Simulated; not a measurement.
# AlClO bilayer: density of states by element and shell

AlClO bilayer; a = 3.610 Å and b = 3.620 Å in the plane. An LDA calculation by the program (a plane-wave cutoff of 420 eV and 8 × 8 × 1 k-points). The curves are smoothed (Gaussian, σ = 0.14 eV). Zero is the top of the valence band.

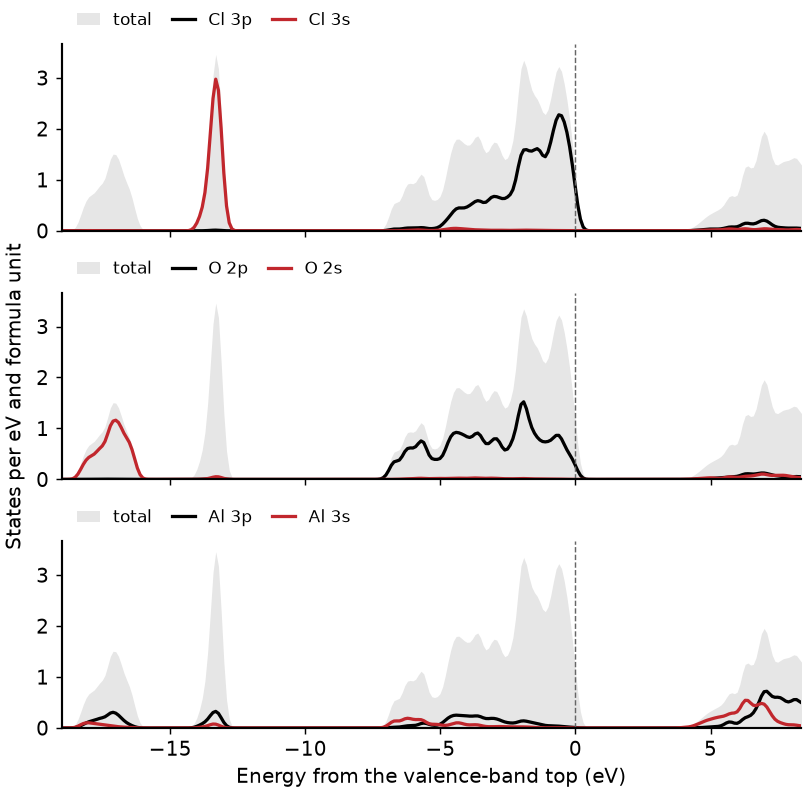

## Read from the plot

1. Which shell gives the states between −18.4 and −16.1 eV, and how many electrons per formula unit do they hold?
2. Which shell makes up most of the top of the valence band?
3. What are the lowest empty states made of?

## Answers

1. Mainly O 2s (76 %) with Al 3p (17 %); 2 electrons.
2. Mainly Cl 3p (72 %) with O 2p (25 %), counted over the uppermost 1 eV.
3. Led by Al 3s (52 %), counted over 1.5 eV from the edge.

LDA as a rule gives too small a gap.

The run (SCF, states at listed k-points, fields at the nuclei and DOS, LDA, AlClO, 12 atoms, k-mesh 8×8×1, cutoff 420 eV) took 15 s on 4 threads of AMD EPYC 7B13 (Zen 3), shared host.
